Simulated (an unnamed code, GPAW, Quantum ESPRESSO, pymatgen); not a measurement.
# Which functional reproduces the cell of V3Ge?

A determination of V3Ge (Zeitschrift fuer Naturforschung, Teil A. Physikalische Chemie, Kosmophysik (2,1947-32,1977) 24 1134 1969; from the Crystallography Open Database) has the symmetry Pm-3n by its coordinates and, in the standard setting, a = 4.7800 Å; the temperature isn't stated. The entry comes from a compilation or from a paper whose title names another subject. Of 3 other database entries left by a screen for date, conditions and known doubts (one for each paper, copies merged, outliers from papers on other subjects dropped), 3 agree within 0.3 % on the edges; their volumes differ by -0.8 to +0.3 %. The edges are given to two decimals, so volume errors under about 0.3 % aren't resolved. The runs start from another database entry of the same phase, one of these (a = 4.7750 Å). The calculations give a static lattice, without the thermal and zero-point expansion that the measured cell holds, so a cell somewhat smaller than measured can be the better one. How near does each level of theory come, and at what cost?

Calculated with the unnamed code; plane-wave DFT, scalar-relativistic, without spin-orbit coupling; levels PBEsol, LDA, r2SCAN, r2SCAN+rVV10 and PBEsol-D3(BJ), program as each step says.

### Step 1. Set-up

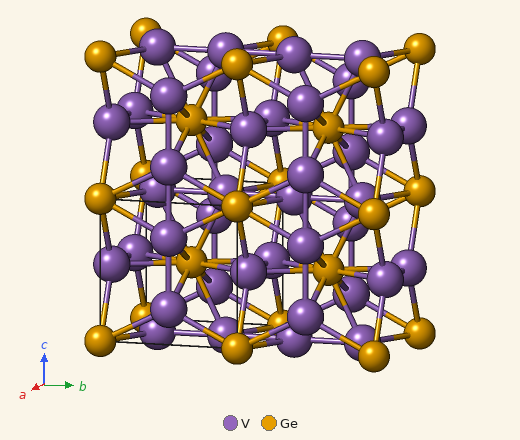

The cell as given, slightly off an axis (vanadium purple, germanium orange). 1×2×2 cells are drawn. Some periodic images of atoms are drawn too.

### Step 2. PBEsol, the base run

PBEsol is the base level; it sets the cell against which the other runs are read. The cutoff is 420 eV.

Contents of input.yaml:

```yaml
crystal:
  lattice:
    - [4.775, 0.0, 0.0]
    - [0.0, 4.775, 0.0]
    - [0.0, 0.0, 4.775]
  atoms:
    - { symbol: V, position: [0.25, 0.0, 0.5], spin: 2.0 }
    - { symbol: V, position: [0.5, 0.75, 0.0], spin: 2.0 }
    - { symbol: V, position: [0.75, 0.0, 0.5], spin: 2.0 }
    - { symbol: V, position: [0.5, 0.25, 0.0], spin: 2.0 }
    - { symbol: V, position: [0.0, 0.5, 0.75], spin: 2.0 }
    - { symbol: V, position: [0.0, 0.5, 0.25], spin: 2.0 }
    - { symbol: Ge, position: [0.0, 0.0, 0.0] }
    - { symbol: Ge, position: [0.5, 0.5, 0.5] }
magnetization:
  spin_polarized: true
kpoints:
  mp_grid: { grid: [7, 7, 7] }
scf:
  occupations: { method: fermi_dirac, width: 0.05 }
hamiltonian:
  xc: pbesol
  pseudopotentials: { kind: paw, paw: { folder: soft_1 }, xc_functional: pbe }
relax:
  f_tol: 0.01
  max_steps: 60
  cell: { stress_tol: 0.02 }
output:
  forces: true
  stress: true
  write_density: true
  write_potential: true
  elf: true
  volumetric_format: npy
```

Run with:

```sh
$ dft run input.yaml --threads 8 --pin off --max-ram 16384MiB --backend cpu --events-out ev --progress --plain --runs-dir out
```

Numbers of over 12 decimals in the logs are rounded to 6 here.

Output:

```text
Engine: dft, aarch64-unknown-linux-gnu
Pseudopotentials: kind: paw
Pseudopotential: V, paw, valence charge 13, recommended cutoff 420 eV (normal), soft_1/V.paw
Pseudopotential: Ge, paw, valence charge 14, recommended cutoff 420 eV (normal), soft_1/Ge.paw
Functional definition: PBEsol
  exchange = pbesol_x
  correlation = pbesol_c
Crystal: 8 atoms, lattice volume = 108.873 Å³
Basis set: ecut = 420 eV, 2103 PW (Γ), exchange–correlation on 64×64×64 points (8 copies of the dense FFT grid, shifted against one another)
Bands: 71, of which v1, the nominal top of the filled ones, is band 53 counted from 1 (52 counted from 0)
Symmetry: 48 space group operations
Space group: Pm-3n (ITA 223), of the structure as read, at distance tolerance 4.8e-5 Å
Magnetic group: BNS 223.104 (UNI 1606), of the structure as read, at distance tolerance 4.8e-5 Å
k-points: 20 of 343
Non-local potential: V, projectors of the file, l = 0: 3, l = 1: 2, l = 2: 3, l = 3: 1
Non-local potential: Ge, projectors of the file, l = 0: 2, l = 1: 2, l = 2: 3, l = 3: 1
PAW form: soft (Blöchl's): semilocal exchange-correlation on the pseudo side does not see the compensation charge
PAW frozen core: V, regenerated for the run's functional, and the local potential with it (the file was generated under x = pbe(κ = 0.804, μ = 0.219515), c = pbe(β = 0.066725))
PAW frozen core: Ge, regenerated for the run's functional, and the local potential with it (the file was generated under x = pbe(κ = 0.804, μ = 0.219515), c = pbe(β = 0.066725))
PAW one-centre angular grid: V, 590 points (default); XC on 64 Gauss nodes
PAW one-centre angular grid: Ge, 590 points (default); XC on 64 Gauss nodes
Initial density: superposition of atomic densities (chi_scale 0.1, normalization cell)
Starting moments: Σ|m| = 12 μB on 6 of 8 sites
Initial wavefunctions: pseudopotential atomic-orbital guess
Functional: x = pbesol(κ = 0.804, μ = 0.123457), c = pbesol(β = 0.046)
SCF iter   1: F=—  HF=-25817.456124 eV  |F-HF|=—  |Δ(HF+E_count)|=         —  Δρ=8.58e-2 (↑8.58e-2 ↓4.03e-2)  dr2=4.02e0  dr2_m=3.45e0  M=6.694 μB ∫|m|=6.957 μB  β_m=0.30  ethr=3.10e-3  ⟨swp⟩=5.8  Hψ=8784  notcnv=0
Mixer restart at iter 1: flushing history
preconditioner: auto → Kerker (q_TF=auto, 2.716 Å⁻¹)  [metal: Δε(μ)=0.010 eV  Ē_g=12.900 eV  σ=0.050 eV  W_gap=0.05  n_scr=32 (ndim 8)  ℏωp=27.1 eV  f_vac=0.000  D(μ)=7.33/eV (n_scr^D=80)]
spin=Collinear: Kerker preconditioning applied to the charge; magnetization (m = ρ↑ − ρ↓) channel mixes plain (no charge-response kernel on spin).
SCF iter   2: F=—  HF=-25816.955665 eV  |F-HF|=—  |Δ(HF+E_count)|=   5.00e-1  Δρ=5.83e-2 (↑5.83e-2 ↓3.86e-2)  dr2=1.42e0  dr2_m=2.07e0  M=6.171 μB ∫|m|=6.432 μB  β_m=0.63  ethr=3.10e-3  ⟨swp⟩=2.2  Hψ=4132  notcnv=0  defer=221
SCF iter   3: F=—  HF=-25820.718592 eV  |F-HF|=—  |Δ(HF+E_count)|=    3.76e0  Δρ=2.38e-2 (↑2.26e-2 ↓2.38e-2)  dr2=1.73e-1  dr2_m=5.10e-1  M=3.998 μB ∫|m|=4.221 μB  β_m=0.82  ethr=1.34e-3  ⟨swp⟩=2.0  Hψ=4125  notcnv=0  defer=221
SCF iter   4: F=—  HF=-25821.554501 eV  |F-HF|=—  |Δ(HF+E_count)|=         —  Δρ=1.01e-2 (↑1.01e-2 ↓8.01e-3)  dr2=2.95e-2  dr2_m=7.02e-2  M=1.265 μB ∫|m|=1.346 μB  β_m=0.82  ethr=1.63e-4  ⟨swp⟩=3.2  Hψ=5520  notcnv=0  defer=206
Mixer restart at iter 4: flushing history
SCF iter   5: F=—  HF=-25821.759959 eV  |F-HF|=—  |Δ(HF+E_count)|=   2.05e-1  Δρ=6.64e-3 (↑6.64e-3 ↓4.49e-3)  dr2=1.26e-2  dr2_m=2.91e-2  M=0.880 μB ∫|m|=0.926 μB  β_m=0.87  ethr=2.78e-5  ⟨swp⟩=2.5  Hψ=5098  notcnv=0  defer=306
SCF iter   6: F=—  HF=-25821.780294 eV  |F-HF|=—  |Δ(HF+E_count)|=   2.03e-2  Δρ=2.34e-3 (↑1.70e-3 ↓2.34e-3)  dr2=2.14e-3  dr2_m=3.19e-3  M=0.351 μB ∫|m|=0.363 μB  β_m=0.87  ethr=1.19e-5  ⟨swp⟩=2.3  Hψ=4963  notcnv=0  defer=306
SCF iter   7: F=—  HF=-25821.779985 eV  |F-HF|=—  |Δ(HF+E_count)|=   3.09e-4  Δρ=1.36e-3 (↑5.77e-4 ↓1.36e-3)  dr2=1.76e-3  dr2_m=6.69e-4  M=0.186 μB ∫|m|=0.190 μB  β_m=0.90  ethr=2.02e-6  ⟨swp⟩=2.0  Hψ=4371  notcnv=0  defer=306
SCF iter   8: F=—  HF=-25821.782871 eV  |F-HF|=—  |Δ(HF+E_count)|=   2.89e-3  Δρ=6.07e-4 (↑4.57e-4 ↓6.07e-4)  dr2=1.68e-4  dr2_m=2.59e-4  M=0.119 μB ∫|m|=0.123 μB  β_m=0.95  ethr=1.66e-6  ⟨swp⟩=2.0  Hψ=4027  notcnv=0  defer=306
SCF iter   9: F=—  HF=-25821.782831 eV  |F-HF|=—  |Δ(HF+E_count)|=   4.03e-5  Δρ=4.27e-4 (↑1.34e-4 ↓4.27e-4)  dr2=2.33e-4  dr2_m=5.42e-5  M=0.052 μB ∫|m|=0.054 μB  β_m=0.87  ethr=1.59e-7  ⟨swp⟩=2.0  Hψ=4765  notcnv=0  defer=306
SCF iter  10: F=—  HF=-25821.782780 eV  |F-HF|=—  |Δ(HF+E_count)|=   5.08e-5  Δρ=9.53e-5 (↑9.53e-5 ↓5.91e-5)  dr2=4.85e-6  dr2_m=4.80e-6  M=0.018 μB ∫|m|=0.019 μB  β_m=0.92  ethr=1.59e-7  ⟨swp⟩=2.1  Hψ=4566  notcnv=0  defer=306
SCF iter  11: F=—  HF=-25821.782795 eV  |F-HF|=—  |Δ(HF+E_count)|=   1.54e-5  Δρ=1.44e-5 (↑1.44e-5 ↓9.42e-6)  dr2=1.18e-7  dr2_m=1.01e-7  M=0.003 μB ∫|m|=0.003 μB  β_m=0.96  ethr=4.58e-9  ⟨swp⟩=2.0  Hψ=4777  notcnv=0  defer=306
SCF iter  12: F=—  HF=-25821.782795 eV  |F-HF|=—  |Δ(HF+E_count)|=   1.15e-7  Δρ=3.28e-6 (↑3.28e-6 ↓3.09e-6)  dr2=4.85e-9  dr2_m=8.21e-9  M=0.001 μB ∫|m|=0.001 μB  β_m=0.98  ethr=1.12e-10  ⟨swp⟩=2.0  Hψ=4994  notcnv=0  defer=306
SCF iter  13: F=—  HF=-25821.782795 eV  |F-HF|=—  |Δ(HF+E_count)|=   2.20e-9  Δρ=2.99e-7 (↑2.99e-7 ↓2.22e-7)  dr2=2.12e-10  dr2_m=9.26e-12  M=0.000 μB ∫|m|=0.000 μB  β_m=0.99  ethr=4.58e-12  ⟨swp⟩=2.0  Hψ=4741  notcnv=0  defer=306
SCF iter  14: F=-25821.782795 eV  HF=-25821.782795 eV  |F-HF|=2.18e-11  |Δ(HF+E_count)|=  6.55e-11  Δρ=1.16e-7 (↑1.16e-7 ↓1.03e-7)  dr2=4.82e-11  dr2_m=9.71e-13  M=0.000 μB ∫|m|=0.000 μB  ethr=1.00e-12  ⟨swp⟩=3.2  Hψ=10166  notcnv=0
WARN: the starting moments were not kept: the SCF closed with an absolute magnetisation of 1.6e-5 μB, where they sum to 12 μB in size (6 sites). That is at most 0.1 of that sum. Measured as dr2_m measures the in/out step, that magnetisation stands 2.2e-11 eV from none, at or under the dr2_threshold of 1.0e-7 eV: it is no larger than a step whose dr2_m would equal this threshold. The system may hold no moment; this SC [...]
SCF 1 converged in 14 iterations: F = -25821.782795 eV  dr2 = 4.82e-11
  greatest PAW one-centre occupation: 1.000 electrons in one spin orbital (limit 2), on the V atom at site 3 (counted from 0), in its partial waves of l = 0
relax step   1: F+E_penalty+E_count = -25821.78279549 eV  Δ(F+E_penalty+E_count) = +0.000e0 eV  max|allowed force component| = 2.371e-17 eV/Å  Δτ_max = 0.0000 Å  P = -8.072 GPa  Ω = 108.873 Å³  (14 SCF iters, dr2 threshold 1.00e-7 eV, accepted)
[...]
relax step   2: F+E_penalty+E_count = -25821.90716609 eV  Δ(F+E_penalty+E_count) = -1.244e-1 eV  max|allowed force component| = 4.626e-17 eV/Å  Δτ_max = 0.0000 Å  P = +1.571 GPa  Ω = 103.380 Å³  energy of the carried Pulay correction = +5.454e-3 eV  (11 SCF iters, dr2 threshold 8.00e-7 eV, accepted)
[...]
relax step   3: F+E_penalty+E_count = -25821.91016853 eV  Δ(F+E_penalty+E_count) = -3.002e-3 eV  max|allowed force component| = 2.284e-17 eV/Å  Δτ_max = 0.0000 Å  P = -0.111 GPa  Ω = 104.237 Å³  energy of the carried Pulay correction = +4.585e-3 eV  (9 SCF iters, dr2 threshold 8.00e-7 eV, accepted)
[...]
relax step   4: F+E_penalty+E_count = -25821.91024591 eV  Δ(F+E_penalty+E_count) = -7.739e-5 eV  max|allowed force component| = 5.161e-17 eV/Å  Δτ_max = 0.0000 Å  P = -0.001 GPa  Ω = 104.180 Å³  energy of the carried Pulay correction = +4.642e-3 eV  (8 SCF iters, dr2 threshold 3.07e-8 eV, accepted)
[...]
relax step   5: F+E_penalty+E_count = -25821.90577039 eV  Δ(F+E_penalty+E_count) = +4.476e-3 eV  max|allowed force component| = 5.927e-17 eV/Å  Δτ_max = 0.0000 Å  P = -0.006 GPa  Ω = 104.180 Å³  stress off target by 5.87e-3 GPa  SCF on the basis re-selected at this cell (its energy is not comparable with the rows above)  (9 SCF iters)
basis re-selected at this cell: Δ(F+E_penalty+E_count) = +4.476e-3 eV, ΔP = -0.005 GPa vs the last step (what re-selecting the basis moved, of the pressure what is left beyond the Pulay correction that the steps carried, after the strain that the cell walked since its last selection, with what the two solves' SCF thresholds leave and, on support functions, any second-order correction that the steps lacked; it is no m [...]
SCF converged after 9 iterations
Magnetization: 0.0000 μB (53.0000 up, 53.0000 down)
Absolute magnetization: 0.0000 μB (∫|ρ↑−ρ↓|, with the PAW one-centre terms)
Spin contamination: 0.0000 ħ² per cell (⟨S²⟩ above its minimum at these occupations)
Per-site moments (μB) at R_I (Å): [(1.1874606211906096e-6, 0.970485), (1.1874606211017363e-6, 0.970485), (1.1874606210230988e-6, 0.970485), (1.1874606210340546e-6, 0.970485), (1.1874606210542754e-6, 0.970485), (1.1874606210451598e-6, 0.970485), (-2.5944521280050607e-8, 1.085036), (-2.594452117649906e-8, 1.085036)]
Free energy (F): -25821.905770 eV
Harris-Foulkes:  -25821.905770 eV  (|F-HF|=7.28e-12)
Internal energy: -25821.794464 eV  (E = F + TS)
E sigma→0 (E₀):  -25821.850117 eV
Entropy (-TS):   -0.111306 eV (-13.913 meV/atom)
Fermi energy:    17.028427 eV
--- Per-component energies (eV) ---
  E_band       = -883.219105
  E_kinetic    = 1974.761757
  E_local      = -9016.906529  (includes V_loc(G=0)·N_el)
  E_nonlocal   = 946.036315
  E_hartree    = 4046.108369
  E_xc         = -834.618717
  E_vxc        = -1010.554354  (∫ρ·V_xc dr)
  E_paw        = -10547.247315  (= ΣΔE_a)
  E_vpaw       = -1868.778004  (= ΣTr[D̂ρ^β])
  E_aug_tail   = 0.004992  (compensation charges beyond the density's cutoff)
  E_ewald      = -12392.667288
  E_core_change = 2.733952  (= ΣΔE_core)
  E_smearing   = -0.111306  (= −TS)
  E_closure    = -0.000000  (closes the sum)
  Σ components = -25821.905770   (vs F -25821.905770, Δ=0.00e0)
--- Forces (eV/Å), atoms counted from 1 ---
  atom   1  V      0.00000000     0.00000000    -0.00000000
  atom   2  V     -0.00000000     0.00000000    -0.00000000
  atom   3  V     -0.00000000    -0.00000000     0.00000000
  atom   4  V      0.00000000    -0.00000000     0.00000000
  atom   5  V     -0.00000000    -0.00000000     0.00000000
  atom   6  V      0.00000000     0.00000000    -0.00000000
  atom   7  Ge     0.00000000     0.00000000    -0.00000000
  atom   8  Ge     0.00000000    -0.00000000     0.00000000
  max |Σ_I F_I| component: 2.54e-17 eV/Å
--- Stress (GPa, compression-positive) ---
       -0.005867      -0.000000      -0.000000
       -0.000000      -0.005867       0.000000
       -0.000000       0.000000      -0.005867
  P = ⅓ Tr σ = -0.0059 GPa (-0.059 kbar)
--- Band table (eV; the first three rows and the last of 40) ---
  k-point 0 ↑: bands = [... 49 lower, 16.5036, 16.5036, 16.5036, 16.9827, 16.9827, 18.9630, 18.9630, 18.9630, ... 14 higher]
  k-point 1 ↑: bands = [... 49 lower, 16.4991, 16.5234, 16.5234, 17.0052, 17.0253, 18.8056, 18.9136, 18.9136, ... 14 higher]
  k-point 2 ↑: bands = [... 49 lower, 16.4726, 16.4785, 16.4785, 16.9891, 16.9998, 18.2640, 18.8374, 18.8374, ... 14 higher]
  k-point 19 ↓: bands = [... 49 lower, 16.8250, 16.9601, 17.0710, 17.0710, 17.0821, 17.1908, 17.1908, 17.4186, ... 14 higher]
--- Relaxed structure (4 steps of the walk, 4 accepted, 1 SCFs on fresh bases) ---
  F+E_penalty+E_count = -25821.90577039 eV   max|allowed force component| = 5.927e-17 eV/Å   (the final SCF, on the basis selected at the relaxed cell)
  cell:  # Å, volume = 104.1802 Å³
    - [4.705383, 0, 0]
    - [0, 4.705383, 0.0]
    - [0, 0, 4.705383]
  atoms:
    - { symbol: V, position: [0.25, 0, 0.5] }
    - { symbol: V, position: [0.5, 0.750000, 0] }
    - { symbol: V, position: [0.750000, 0, 0.5] }
    - { symbol: V, position: [0.5, 0.25, 0] }
    - { symbol: V, position: [0, 0.5, 0.750000] }
    - { symbol: V, position: [0, 0.5, 0.25] }
    - { symbol: Ge, position: [0, 0, 0] }
    - { symbol: Ge, position: [0.5, 0.5, 0.5] }
```

It took 23 s on 8 threads of Arm Neoverse V1, shared host; peak memory 0.83 GiB; 2.9 min of CPU time.

The PAW files were generated with PBE; the program regenerates their frozen core and local potential for this functional.

Relaxation path:

| step | energy less that of the first step (eV) | largest force component (eV/Å) | pressure (GPa) | volume (Å³) |
| --- | --- | --- | --- | --- |
| 1 | 0.0000 | 0.0000 | -8.07 | 108.87 |
| 2 | -0.1244 | 0.0000 | 1.57 | 103.38 |
| 3 | -0.1274 | 0.0000 | -0.11 | 104.24 |
| 4 | -0.1275 | 0.0000 | 0.00 | 104.18 |
| 5* | -0.1230 | 0.0000 | -0.01 | 104.18 |

Relaxation steps marked * repeat the geometry before them on a plane-wave basis chosen anew for their cell, so energy and pressure can jump there.

The run keeps the 48 symmetry operations that it works with, so distortions that break them were not tested.

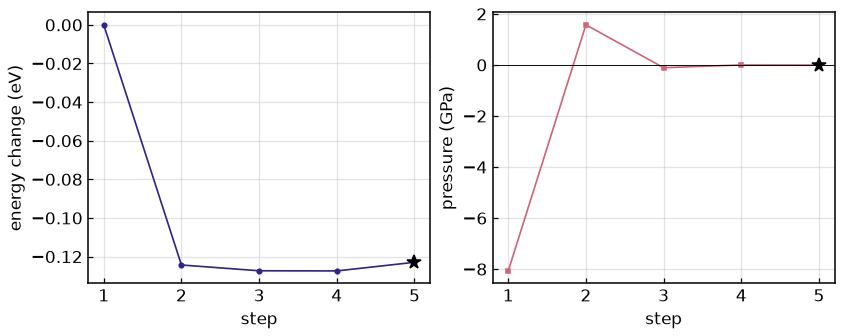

Energy and pressure along the relaxation. Stars mark steps on a basis chosen anew.

| conventional cell, symmetrised | before | after | change |
| --- | --- | --- | --- |
| a (Å) | 4.775 | 4.705 | -1.5 % |
| b (Å) | 4.775 | 4.705 | -1.5 % |
| c (Å) | 4.775 | 4.705 | -1.5 % |
| volume (Å³/atom) | 13.61 | 13.02 | -4.3 % |

Final coordinates:

```xyz
8
Lattice="4.7054 0.0000 0.0000 0.0000 4.7054 0.0000 0.0000 0.0000 4.7054" Properties=species:S:1:pos:R:3 pbc="T T T"
V     1.1763    0.0000    2.3527
V     2.3527    3.5290    0.0000
V     3.5290    0.0000    2.3527
V     2.3527    1.1763    0.0000
V     0.0000    2.3527    3.5290
V     0.0000    2.3527    1.1763
Ge    0.0000    0.0000    0.0000
Ge    2.3527    2.3527    2.3527
```

Conventional cell: a = 4.7054 Å (-1.56 %); volume 13.023 Å³ an atom; the starting moments died out.

PBEsol: volume error -4.6 %.

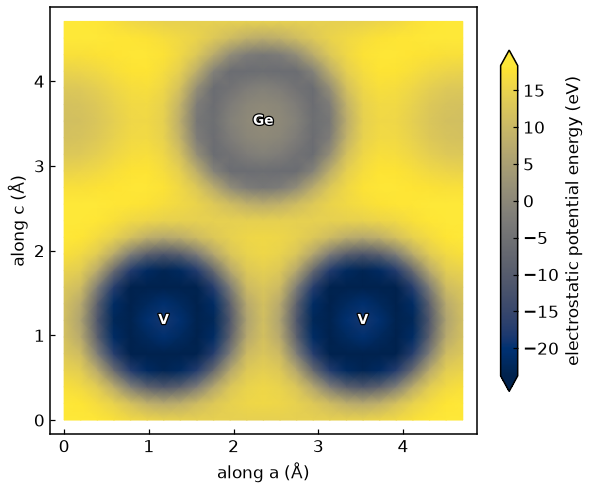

Electrostatic potential energy in the ac plane at fractional y = 0.000, with atoms of V and Ge within 0.2 Å of it. With pseudopotentials it is smooth inside the atoms' cores, unlike the true potential. The map starts off the cell's origin, so that atoms lie inside it.

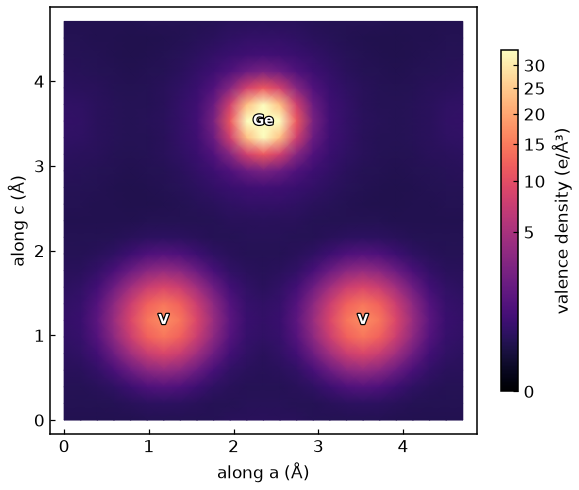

Valence density in the ac plane at fractional y = 0.000, with atoms of V and Ge within 0.2 Å of it. It is the smooth field of the valence electrons, not physical close to the nuclei. The map starts off the cell's origin, so that atoms lie inside it. The colour scale is stretched toward low values.

### Step 3. LDA

LDA binds too strongly as a rule, so it should give a small cell.

Changes to input.yaml since step 2:

```diff
@@ -21,3 +21,3 @@
 hamiltonian:
-  xc: pbesol
+  xc: lda
   pseudopotentials: { kind: paw, paw: { folder: soft_1 }, xc_functional: pbe }
@@ -30,5 +30 @@
   stress: true
-  write_density: true
-  write_potential: true
-  elf: true
-  volumetric_format: npy
```

Output:

```text
[...]
Crystal: 8 atoms, lattice volume = 108.873 Å³
Basis set: ecut = 420 eV, 2103 PW (Γ)
Bands: 71, of which v1, the nominal top of the filled ones, is band 53 counted from 1 (52 counted from 0)
Symmetry: 48 space group operations
[...]
k-points: 20 of 343
[...]
Starting moments: Σ|m| = 12 μB on 6 of 8 sites
[...]
- [4.659602, 0, 0]
    - [0, 4.659602, 0.0]
    - [0, 0.0, 4.659602]
  atoms:
    - { symbol: V, position: [0.25, 0, 0.5] }
    - { symbol: V, position: [0.5, 0.750000, 0] }
    - { symbol: V, position: [0.750000, 0, 0.5] }
    - { symbol: V, position: [0.5, 0.25, 0] }
    - { symbol: V, position: [0, 0.5, 0.750000] }
    - { symbol: V, position: [0, 0.5, 0.25] }
    - { symbol: Ge, position: [0, 0, 0] }
    - { symbol: Ge, position: [0.5, 0.5, 0.5] }
[key lines of the parts left out:]
SCF converged after 5 iterations
Magnetization: -0.0000 μB (53.0000 up, 53.0000 down)
Free energy (F): -25597.393946 eV
Fermi energy:    17.404054 eV
P = ⅓ Tr σ = -0.0000 GPa (-0.000 kbar)
```

Wall time 28 s (8 threads); peak memory 0.82 GiB; 3.3 min of CPU time.

Conventional cell: a = 4.6596 Å (-2.52 %); volume 12.646 Å³ an atom; the starting moments died out.

LDA: volume error -7.4 %, against -4.6 % for PBEsol; the edges move by 0.97 % at most.

(Part 1 of 2 ends here.)

[Logs are printed without paths, hosts, clocks, repeated set-up lines and the standing remarks that a program may print on its own settings, such as how far it seeks lower states.]

[Hosts, paths, dates, database ids (printed as entryN), source tags and the programs' standing remarks are cut or masked in the printed files.]

[Quantum ESPRESSO's closing line is left out.]

[This study's Quantum ESPRESSO runs used version 7.5.]
